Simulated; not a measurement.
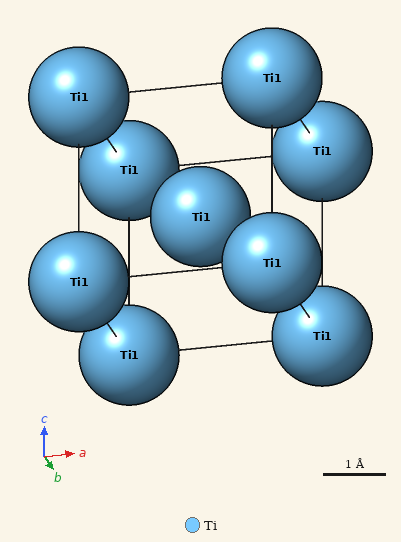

The input geometry (spheres-only view of the cell 2 times as large as that of the calculation, set on its symmetry axes, seen at an oblique angle; atoms are numbered from 1 in the order of the input).

**Geometry relaxation of Ti**

Ti (Im-3m, 1 atom in the cell), computed with DFT PBE, scalar-relativistic, plane waves, PAW, no spin polarisation.

The structure derives from an entry of the Crystallography Open Database. It belongs to a series of runs on one base structure; here: relaxed at 7 GPa. Figures and captions count atoms from 1; the log counts them from 0 in places.

Input
```yaml
crystal:
  lattice:
    - [-1.6327302108, 1.6327302108, 1.6327302108]
    - [1.6327302108, -1.6327302108, 1.6327302108]
    - [1.6327302108, 1.6327302108, -1.6327302108]
  atoms:
    - { symbol: Ti, position: [0.0, 0.0, 0.0] }
basis:
  ecutwfc: 420
kpoints:
  mp_grid: { grid: [20, 20, 20] }
hamiltonian:
  xc: pbe
scf:
  occupations: { method: fermi_dirac, width: 0.15 }
output:
  forces: true
  stress: true
  eigenvalues: true
  write_density: true
  write_potential: true
  elf: true
  volumetric_format: npy
relax:
  adjacent_minimum: "off"
  f_tol: 0.001
  max_steps: 60
  cell: { stress_tol: 0.02, p_target: 7.0 }
```

Launch command:
```bash
dft run input.yaml --threads 1 --pin off --max-ram 3072MiB --backend cpu --events-out ev --progress --plain --runs-dir out
```

Output
```
Engine: dft, x86_64-unknown-linux-gnu
Pseudopotentials: kind: paw
Pseudopotential: Ti, paw, valence charge 12, recommended cutoff 420 eV (normal), Ti.paw
Functional definition: PBE
  parameter kappa = 0.804
  parameter beta = 0.06672455060314922
  exchange = pbe_x(kappa = kappa, mu = beta*pi^2/3)
  correlation = pbe_c(beta = beta)
Crystal: 1 atoms, lattice volume = 17.410 Å³
Basis set: ecut = 420 eV, 321 PW (Γ), exchange–correlation on 40×40×40 points (8 copies of the dense FFT grid, shifted against one another)
Bands: 10, of which v1, the nominal top of the filled ones, is band 6 counted from 1 (5 counted from 0)
Symmetry: 48 space group operations
Space group: Im-3m (ITA 229), of the structure as read, at distance tolerance 2.6e-5 Å
k-points: 256 of 8000
Non-local potential: Ti, projectors of the file, l = 0: 3, l = 1: 2, l = 2: 3, l = 3: 1
PAW form: soft (Blöchl's): semilocal exchange-correlation on the pseudo side does not see the compensation charge
PAW one-centre angular grid: Ti, 590 points (default); XC on 64 Gauss nodes
Initial density: superposition of atomic densities (neutral atoms: chi_scale 0, normalization atom), corrected by the library's trained network
Initial wavefunctions: pseudopotential atomic-orbital guess
Functional: x = pbe(κ = 0.804, μ = 0.2195149727645171), c = pbe(β = 0.06672455060314922)
SCF iter   1: F=—  HF=-2499.641535 eV  |F-HF|=—  |Δ(HF+E_count)|=         —  Δρ=2.41e-3  dr2=9.70e-4  ethr=1.77e-3  ⟨swp⟩=4.4  Hψ=13349  notcnv=0
preconditioner: auto → none  [metal: Δε(μ)=0.002 eV  Ē_g=4.106 eV  σ=0.150 eV  W_gap=0.00  n_scr=0 (ndim 8)  ℏωp=17.8 eV  f_vac=0.000  D(μ)=2.32/eV (n_scr^D=42)]
SCF iter   2: F=—  HF=-2499.641235 eV  |F-HF|=—  |Δ(HF+E_count)|=   3.00e-4  Δρ=1.20e-3  dr2=1.30e-4  ethr=8.08e-6  ⟨swp⟩=2.0  Hψ=5974  notcnv=0
SCF iter   3: F=—  HF=-2499.641215 eV  |F-HF|=—  |Δ(HF+E_count)|=   2.01e-5  Δρ=4.86e-4  dr2=1.24e-5  ethr=1.09e-6  ⟨swp⟩=2.5  Hψ=4150  notcnv=0
SCF iter   4: F=—  HF=-2499.641234 eV  |F-HF|=—  |Δ(HF+E_count)|=   1.85e-5  Δρ=6.76e-5  dr2=3.13e-7  ethr=1.04e-7  ⟨swp⟩=2.4  Hψ=3606  notcnv=0
iter 5 did not close the SCF: its close was put off for the readings that it lacked (scf_convergence_deferred on its scf_iter line)
SCF iter   5: F=-2499.641234 eV  HF=-2499.641234 eV  |F-HF|=5.65e-9  |Δ(HF+E_count)|=   4.08e-7  Δρ=7.34e-6  dr2=9.32e-9  ethr=2.61e-9  ⟨swp⟩=2.1  Hψ=3191  notcnv=0
SCF iter   6: F=-2499.641234 eV  HF=-2499.641234 eV  |F-HF|=1.50e-10  |Δ(HF+E_count)|=   1.39e-9  Δρ=1.14e-6  dr2=2.52e-10  ethr=7.77e-11  ⟨swp⟩=3.8  Hψ=11767  notcnv=0
SCF 1 converged in 6 iterations: F = -2499.641234 eV  dr2 = 2.52e-10
  greatest PAW one-centre occupation: 0.999 electrons in one spin orbital (limit 2), on the Ti atom at site 0 (counted from 0), in its partial waves of l = 0
relax step   1: F+E_penalty+E_count = -2499.64123422 eV  Δ(F+E_penalty+E_count) = +0.000e0 eV  max|allowed force component| = 0.000e0 eV/Å  Δτ_max = 0.0000 Å  P = -0.009 GPa  Ω = 17.410 Å³  (6 SCF iters, dr2 threshold 1.00e-7 eV, accepted)
Crystal: 1 atoms, lattice volume = 15.380 Å³
Initial density: handed on by an earlier stage of this run
Initial wavefunctions: those handed on with the density
iter 1 solved again at ethr=6.02e-6 eV; its pass at ethr=3.10e-3 eV (dr2=7.22e-4 eV) is discarded
SCF iter   1: F=—  HF=-2499.549612 eV  |F-HF|=—  |Δ(HF+E_count)|=         —  Δρ=2.22e-3  dr2=7.31e-4  ethr=6.02e-6  ⟨swp⟩=1.0  Hψ=18336  notcnv=0
preconditioner: auto → none  [metal: Δε(μ)=0.019 eV  Ē_g=4.680 eV  σ=0.150 eV  W_gap=0.03  n_scr=0 (ndim 8)  ℏωp=18.9 eV  f_vac=0.000  D(μ)=1.97/eV (n_scr^D=18)]
SCF iter   2: F=—  HF=-2499.549986 eV  |F-HF|=—  |Δ(HF+E_count)|=   3.74e-4  Δρ=1.40e-3  dr2=1.45e-4  ethr=6.02e-6  ⟨swp⟩=2.2  Hψ=3931  notcnv=0
SCF iter   3: F=—  HF=-2499.550174 eV  |F-HF|=—  |Δ(HF+E_count)|=   1.89e-4  Δρ=3.19e-4  dr2=5.82e-6  ethr=1.21e-6  ⟨swp⟩=2.2  Hψ=3923  notcnv=0
SCF iter   4: F=—  HF=-2499.550234 eV  |F-HF|=—  |Δ(HF+E_count)|=   5.99e-5  Δρ=4.92e-5  dr2=3.32e-7  ethr=4.85e-8  ⟨swp⟩=2.0  Hψ=4307  notcnv=0
SCF iter   5: F=-2499.550234 eV  HF=-2499.550234 eV  |F-HF|=6.32e-11  |Δ(HF+E_count)|=   1.59e-7  Δρ=1.79e-6  dr2=1.86e-10  ethr=8.33e-10  ⟨swp⟩=7.6  Hψ=15000  notcnv=0
SCF 2 converged in 5 iterations: F = -2499.550234 eV  dr2 = 1.86e-10
relax step   2: F+E_penalty+E_count = -2499.55023403 eV  Δ(F+E_penalty+E_count) = +9.100e-2 eV  max|allowed force component| = 0.000e0 eV/Å  Δτ_max = 0.0000 Å  P = +15.740 GPa  Ω = 15.380 Å³  energy of the carried Pulay correction = +1.973e-4 eV  (5 SCF iters, dr2 threshold 1.00e-7 eV, rejected (line search))
Crystal: 1 atoms, lattice volume = 16.444 Å³
iter 1 solved again at ethr=1.18e-6 eV; its pass at ethr=3.10e-3 eV (dr2=1.41e-4 eV) is discarded
SCF iter   1: F=—  HF=-2499.622328 eV  |F-HF|=—  |Δ(HF+E_count)|=         —  Δρ=1.03e-3  dr2=1.51e-4  ethr=1.18e-6  ⟨swp⟩=1.7  Hψ=17484  notcnv=0
preconditioner: auto → none  [metal: Δε(μ)=0.016 eV  Ē_g=4.356 eV  σ=0.150 eV  W_gap=0.03  n_scr=0 (ndim 8)  ℏωp=18.3 eV  f_vac=0.000  D(μ)=2.16/eV (n_scr^D=42)]
SCF iter   2: F=—  HF=-2499.622503 eV  |F-HF|=—  |Δ(HF+E_count)|=   1.75e-4  Δρ=7.40e-4  dr2=4.49e-5  ethr=1.18e-6  ⟨swp⟩=2.2  Hψ=3982  notcnv=0
SCF iter   3: F=—  HF=-2499.622568 eV  |F-HF|=—  |Δ(HF+E_count)|=   6.51e-5  Δρ=1.57e-4  dr2=2.59e-6  ethr=3.74e-7  ⟨swp⟩=2.1  Hψ=3926  notcnv=0
SCF iter   4: F=—  HF=-2499.622583 eV  |F-HF|=—  |Δ(HF+E_count)|=   1.45e-5  Δρ=2.55e-5  dr2=1.04e-7  ethr=2.16e-8  ⟨swp⟩=2.0  Hψ=4313  notcnv=0
SCF iter   5: F=—  HF=-2499.622582 eV  |F-HF|=—  |Δ(HF+E_count)|=   1.29e-6  Δρ=8.99e-7  dr2=3.66e-11  ethr=8.63e-10  ⟨swp⟩=1.9  Hψ=3023  notcnv=0
SCF iter   6: F=—  HF=-2499.622582 eV  |F-HF|=—  |Δ(HF+E_count)|=  2.32e-11  Δρ=1.76e-7  dr2=3.31e-12  ethr=1.00e-12  ⟨swp⟩=4.9  Hψ=9225  notcnv=0
SCF iter   7: F=-2499.622582 eV  HF=-2499.622582 eV  |F-HF|=4.55e-13  |Δ(HF+E_count)|=    0.00e0  Δρ=7.89e-9  dr2=5.61e-15  ethr=1.00e-12  ⟨swp⟩=4.2  Hψ=8420  notcnv=0
SCF 3 converged in 7 iterations: F = -2499.622582 eV  dr2 = 5.61e-15
relax step   3: F+E_penalty+E_count = -2499.62258157 eV  Δ(F+E_penalty+E_count) = +1.865e-2 eV  max|allowed force component| = 0.000e0 eV/Å  Δτ_max = 0.0000 Å  P = +6.490 GPa  Ω = 16.444 Å³  energy of the carried Pulay correction = +9.094e-5 eV  (7 SCF iters, accepted)
Crystal: 1 atoms, lattice volume = 16.373 Å³
iter 1 solved again at ethr=5.95e-9 eV; its pass at ethr=3.10e-3 eV (dr2=7.14e-7 eV) is discarded
SCF iter   1: F=—  HF=-2499.619580 eV  |F-HF|=—  |Δ(HF+E_count)|=         —  Δρ=7.97e-5  dr2=1.06e-6  ethr=5.95e-9  ⟨swp⟩=2.0  Hψ=17310  notcnv=0
preconditioner: auto → none  [metal: Δε(μ)=0.015 eV  Ē_g=4.383 eV  σ=0.150 eV  W_gap=0.02  n_scr=0 (ndim 8)  ℏωp=18.4 eV  f_vac=0.000  D(μ)=2.14/eV (n_scr^D=42)]
SCF iter   2: F=—  HF=-2499.619578 eV  |F-HF|=—  |Δ(HF+E_count)|=   1.74e-6  Δρ=5.26e-5  dr2=2.37e-7  ethr=5.95e-9  ⟨swp⟩=2.0  Hψ=4212  notcnv=0
SCF iter   3: F=-2499.619579 eV  HF=-2499.619579 eV  |F-HF|=6.80e-8  |Δ(HF+E_count)|=   2.09e-7  Δρ=1.19e-5  dr2=1.08e-8  ethr=8.33e-10  ⟨swp⟩=7.7  Hψ=15731  notcnv=0
SCF 4 converged in 3 iterations: F = -2499.619579 eV  dr2 = 1.08e-8
relax step   4: F+E_penalty+E_count = -2499.61957876 eV  Δ(F+E_penalty+E_count) = +3.003e-3 eV  max|allowed force component| = 0.000e0 eV/Å  Δτ_max = 0.0000 Å  P = +7.036 GPa  Ω = 16.373 Å³  energy of the carried Pulay correction = +9.786e-5 eV  (3 SCF iters, dr2 threshold 1.00e-7 eV, accepted)
Crystal: 1 atoms, lattice volume = 16.377 Å³
iter 1 solved again at ethr=2.63e-11 eV; its pass at ethr=3.10e-3 eV (dr2=3.16e-9 eV) is discarded
SCF iter   1: F=—  HF=-2499.619788 eV  |F-HF|=—  |Δ(HF+E_count)|=         —  Δρ=8.77e-6  dr2=3.93e-9  ethr=2.63e-11  ⟨swp⟩=2.0  Hψ=16725  notcnv=0
preconditioner: auto → none  [metal: Δε(μ)=0.015 eV  Ē_g=4.381 eV  σ=0.150 eV  W_gap=0.02  n_scr=0 (ndim 8)  ℏωp=18.4 eV  f_vac=0.000  D(μ)=2.15/eV (n_scr^D=42)]
SCF iter   2: F=—  HF=-2499.619786 eV  |F-HF|=—  |Δ(HF+E_count)|=   2.13e-6  Δρ=5.95e-6  dr2=2.60e-9  ethr=2.63e-11  ⟨swp⟩=3.6  Hψ=11677  notcnv=0
SCF iter   3: F=—  HF=-2499.619786 eV  |F-HF|=—  |Δ(HF+E_count)|=   1.40e-8  Δρ=5.04e-6  dr2=3.70e-9  ethr=2.17e-11  ⟨swp⟩=6.7  Hψ=13998  notcnv=0
SCF iter   4: F=-2499.619786 eV  HF=-2499.619786 eV  |F-HF|=7.73e-12  |Δ(HF+E_count)|=   1.35e-9  Δρ=2.58e-7  dr2=7.88e-12  ethr=2.17e-11  ⟨swp⟩=3.8  Hψ=11874  notcnv=0
SCF 5 converged in 4 iterations: F = -2499.619786 eV  dr2 = 7.88e-12
relax step   5: F+E_penalty+E_count = -2499.61978594 eV  Δ(F+E_penalty+E_count) = -2.072e-4 eV  max|allowed force component| = 0.000e0 eV/Å  Δτ_max = 0.0000 Å  P = +6.999 GPa  Ω = 16.377 Å³  energy of the carried Pulay correction = +9.740e-5 eV  (4 SCF iters, dr2 threshold 3.33e-9 eV, accepted)
Initial wavefunctions: pseudopotential atomic-orbital guess (no wavefunctions were taken with the density)
iter 1 solved again at ethr=4.18e-8 eV; its pass at ethr=3.10e-3 eV (dr2=5.02e-6 eV) is discarded
SCF iter   1: F=—  HF=-2499.619636 eV  |F-HF|=—  |Δ(HF+E_count)|=         —  Δρ=7.60e-5  dr2=1.21e-7  ethr=4.18e-8  ⟨swp⟩=2.0  Hψ=19078  notcnv=0
SCF iter   2: F=—  HF=-2499.619633 eV  |F-HF|=—  |Δ(HF+E_count)|=   3.11e-6  Δρ=3.75e-5  dr2=3.85e-8  ethr=1.01e-9  ⟨swp⟩=2.1  Hψ=4060  notcnv=0
SCF iter   3: F=—  HF=-2499.619633 eV  |F-HF|=—  |Δ(HF+E_count)|=   4.36e-8  Δρ=1.15e-5  dr2=1.53e-8  ethr=3.21e-10  ⟨swp⟩=2.0  Hψ=3130  notcnv=0
SCF iter   4: F=—  HF=-2499.619633 eV  |F-HF|=—  |Δ(HF+E_count)|=   3.15e-9  Δρ=2.64e-6  dr2=2.93e-10  ethr=1.28e-10  ⟨swp⟩=2.2  Hψ=3891  notcnv=0
SCF iter   5: F=-2499.619633 eV  HF=-2499.619633 eV  |F-HF|=9.09e-13  |Δ(HF+E_count)|=  3.54e-10  Δρ=7.23e-8  dr2=7.00e-13  ethr=1.00e-12  ⟨swp⟩=3.0  Hψ=10606  notcnv=0
SCF 6 converged in 5 iterations: F = -2499.619633 eV  dr2 = 7.00e-13
relax step   6: F+E_penalty+E_count = -2499.61963313 eV  Δ(F+E_penalty+E_count) = +1.528e-4 eV  max|allowed force component| = 0.000e0 eV/Å  Δτ_max = 0.0000 Å  P = +7.018 GPa  Ω = 16.377 Å³  stress off target by 1.82e-2 GPa  SCF on the basis re-selected at this cell (its energy is not comparable with the rows above)  (5 SCF iters)
```

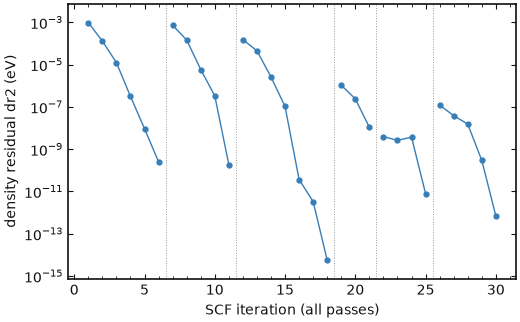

Convergence of the self-consistent field: density residual dr2 against the SCF iteration. The dotted lines part the SCF passes of the relaxation: geometry steps, rejected trials and re-solves on a re-selected basis. The 6 passes take 3 to 7 iterations each, 30 in all.

```
basis re-selected at this cell: Δ(F+E_penalty+E_count) = +1.528e-4 eV, ΔP = +0.020 GPa vs the last step (what re-selecting the basis moved, of the pressure what is left beyond the Pulay correction that the steps carried, after the strain that the cell walked since its last selection, with what the two solves' SCF thresholds leave and, on support functions, any second-order correction that the steps lacked; it is no measure of the basis error at this ecutwfc). This SCF's stress stands 1.82e-2 GPa from its target on what of the cell is left free (relax.cell.stress_tol is 2.00e-2 GPa) and its largest allowed force component is 0.00e0 eV/Å (relax.f_tol is 1.00e-3 eV/Å): within both
SCF converged after 5 iterations
Free energy (F): -2499.619633 eV
Harris-Foulkes:  -2499.619633 eV  (|F-HF|=9.09e-13)
Internal energy: -2499.463079 eV  (E = F + TS)
E sigma→0 (E₀):  -2499.541356 eV
Entropy (-TS):   -0.156554 eV (-156.554 meV/atom)
Fermi energy:    14.067039 eV
--- Per-component energies (eV) ---
  E_band       = -144.445551
  E_kinetic    = 274.337327
  E_local      = -781.193928  (includes V_loc(G=0)·N_el)
  E_nonlocal   = 8.601740
  E_hartree    = 324.012041
  E_xc         = -97.923121
  E_vxc        = -122.562193  (∫ρ·V_xc dr)
  E_paw        = -1048.058460  (= ΣΔE_a)
  E_vpaw       = -171.652727  (= ΣTr[D̂ρ^β])
  E_aug_tail   = 0.000122  (compensation charges beyond the density's cutoff)
  E_ewald      = -1179.238799
  E_smearing   = -0.156554  (= −TS)
  E_closure    = 0.000000  (closes the sum)
  Σ components = -2499.619633   (vs F -2499.619633, Δ=0.00e0)
--- Forces (eV/Å), atoms counted from 1 ---
  atom   1  Ti    -0.00000000     0.00000000    -0.00000000
  max |Σ_I F_I| component: 9.66e-32 eV/Å
--- Stress (GPa, compression-positive) ---
        7.018237       0.000000       0.000000
        0.000000       7.018237      -0.000000
        0.000000      -0.000000       7.018237
  P = ⅓ Tr σ = 7.0182 GPa (70.182 kbar)
--- Band table (eV; the first three rows and the last of 256) ---
  k-point 0: bands = ["-42.2998", "-18.0985", "-18.0985", "-18.0985", "8.0250", "15.1121", "15.1121", "15.1121", "17.0071", "17.0071"]
  k-point 1: bands = ["-42.2958", "-18.1195", "-18.1049", "-18.0987", "8.1157", "15.0689", "15.1009", "15.1797", "16.9545", "17.0095"]
  k-point 2: bands = ["-42.2840", "-18.1801", "-18.1233", "-18.0991", "8.3819", "14.9458", "15.0539", "15.3795", "16.8280", "17.0182"]
  k-point 255: bands = ["-42.0154", "-18.6537", "-18.6537", "-18.6537", "11.7523", "11.7523", "18.2953", "18.2953", "18.2953", "22.9238"]
--- Relaxed structure (5 steps of the walk, 4 accepted, 1 SCFs on fresh bases) ---
  F+E_penalty+E_count = -2499.61963313 eV   max|allowed force component| = 0.000e0 eV/Å   (the final SCF, on the basis selected at the relaxed cell)
  cell:  # Å, volume = 16.3775 Å³
    - [-1.5997880789874357, 1.5997880789874357, 1.5997880789874357]
    - [1.5997880789874357, -1.5997880789874357, 1.5997880789874357]
    - [1.5997880789874357, 1.5997880789874357, -1.5997880789874357]
  atoms:
    - { symbol: Ti, position: [0.0, 0.0, 0.0] }
```

Trajectory as extended XYZ (Å, eV, eV/Å), 6 frames, from step=1 to step=6
```
1
Lattice="-1.6327 1.6327 1.6327 1.6327 -1.6327 1.6327 1.6327 1.6327 -1.6327" Properties=species:S:1:pos:R:3:forces:R:3 step=1 energy=-2499.64123 pressure_GPa=-0.01
Ti    0.0000    0.0000    0.0000    0.0000   0.0000   0.0000
1
Lattice="-1.5666 1.5666 1.5666 1.5666 -1.5666 1.5666 1.5666 1.5666 -1.5666" Properties=species:S:1:pos:R:3:forces:R:3 step=2 energy=-2499.55023 pressure_GPa=15.74 accepted=F
Ti    0.0000    0.0000    0.0000    0.0000   0.0000   0.0000
1
Lattice="-1.6020 1.6020 1.6020 1.6020 -1.6020 1.6020 1.6020 1.6020 -1.6020" Properties=species:S:1:pos:R:3:forces:R:3 step=3 energy=-2499.62258 pressure_GPa=6.49
Ti    0.0000    0.0000    0.0000    0.0000   0.0000   0.0000
1
Lattice="-1.5996 1.5996 1.5996 1.5996 -1.5996 1.5996 1.5996 1.5996 -1.5996" Properties=species:S:1:pos:R:3:forces:R:3 step=4 energy=-2499.61958 pressure_GPa=7.04
Ti    0.0000    0.0000    0.0000    0.0000   0.0000   0.0000
1
Lattice="-1.5998 1.5998 1.5998 1.5998 -1.5998 1.5998 1.5998 1.5998 -1.5998" Properties=species:S:1:pos:R:3:forces:R:3 step=5 energy=-2499.61979 pressure_GPa=7.00
Ti    0.0000    0.0000    0.0000    0.0000   0.0000   0.0000
1
Lattice="-1.5998 1.5998 1.5998 1.5998 -1.5998 1.5998 1.5998 1.5998 -1.5998" Properties=species:S:1:pos:R:3:forces:R:3 step=6 energy=-2499.61963 pressure_GPa=7.02
Ti    0.0000    0.0000    0.0000    0.0000   0.0000   0.0000
```

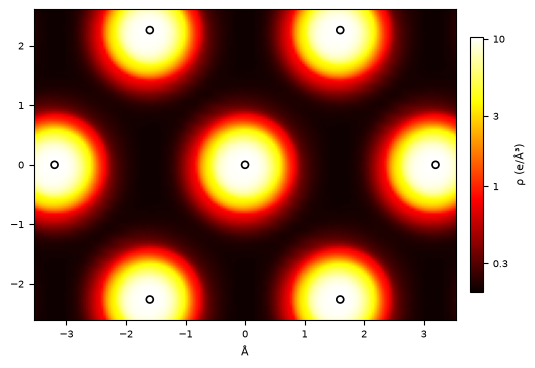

Valence charge density (pseudo) on the (101̄) plane of the conventional cell. Circles mark the nuclei in the plane (Ti). Ti–Ti (2.77 Å): the density is about 0.2 e/Å³ at the midpoint. Away from the nuclei the density in this plane falls to 0.19 e/Å³ at its lowest. Core electrons are frozen (PAW), so the fields are smoothed inside the atomic spheres.

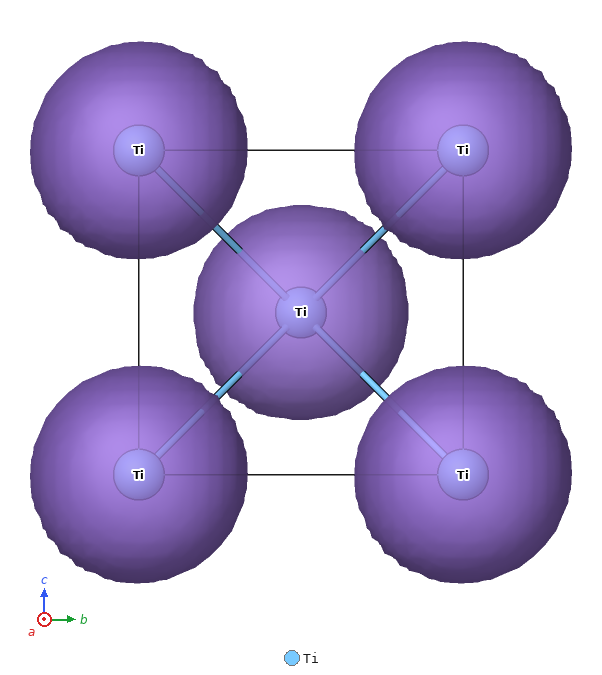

Isosurface of the valence charge density (pseudo) at 0.3 e/Å³ (purple), seen along the a axis. Sticks mark near contacts. The outline is the cell set on symmetry axes. At this value the density breaks into separate islands; it holds about 80 % of the electrons treated as valence (semicore included). It is pinched off along the Ti–Ti (2.77 Å) contacts. On the grid the lowest density along these lines, outside the cores, is 0.21 e/Å³ (Ti–Ti, 2.77 Å).

Key numbers

```csv
quantity,value
outcome,converged
space group (tolerance 0.01 Å),Im-3m (229)
electrons treated,12
free energy,−2499.6196 eV
Fermi energy,14.067 eV
gap on the k-point mesh,none (metallic)
pressure,7.02 GPa
final volume,16.38 Å³
largest force (length of the vector) at the end,under 0.001 eV/Å
final cell,"a = 2.771 Å, b = 2.771 Å, c = 2.771 Å, α = 109.47°, β = 109.47°, γ = 109.47°"
hardware,"1 thread of Intel Xeon @ 2.50GHz (Skylake/Cascade Lake), 64 GiB of memory available, shared host"
wall time,19 s
peak memory,0.42 GiB
```

Results for this metal are sensitive to the k-point mesh. The cell was relaxed to the target pressure of the input; what is minimised is then the enthalpy E + pV.
